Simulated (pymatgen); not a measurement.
# RbHO seen with X-rays and with neutrons

RbHO (space group Cmc2₁, No. 36); a = 4.118 Å, b = 10.788 Å and c = 4.203 Å (computed by DFT). The two patterns below are simulations from the same structure, for Cu Kα₁ radiation (1.5406 Å) and neutrons of 1.594 Å (without magnetic scattering). The axis d doesn’t depend on the wavelength, so lines of the same planes stand at the same place.

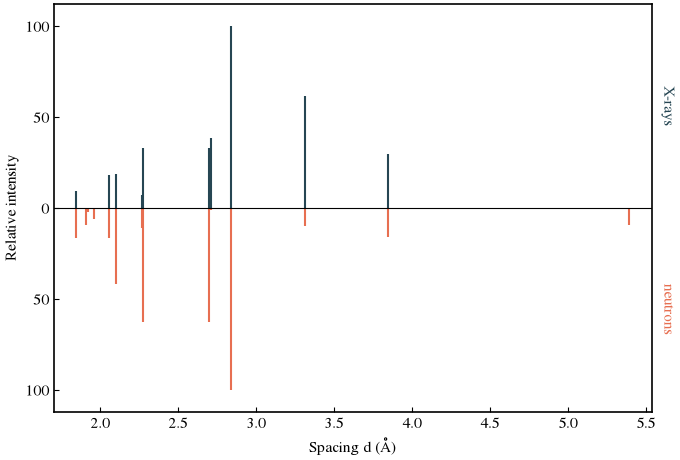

(111), at d = 2.838 Å, is the strongest line with both in the range shown. (131) goes from 33 % with X-rays to 63 % with neutrons. (021) goes from 61 % with X-rays to 10 % with neutrons. X-rays scatter from electrons, so Rb with 37 of them outweighs H with 1, and the atoms' scattering falls off towards small d. Neutrons scatter from nuclei, without such a fall-off, and with scattering lengths that have nothing to do with the number of electrons: 7.1 fm for Rb, 5.8 fm for O and −3.7 fm for H. The negative sign of H means a phase opposite to that of the other nuclei. Both patterns are scaled to their strongest line in the range shown; lines under about 2 % are missing. Whether RbHO takes this structure at room conditions isn't tested here.

Run times and hardware (pymatgen, RbHO), all on 1 thread of Arm Neoverse V2, shared host:

| run | wall time |
| --- | --- |
| X-ray powder pattern | 1.4 s |
| neutron powder pattern | 1.4 s |
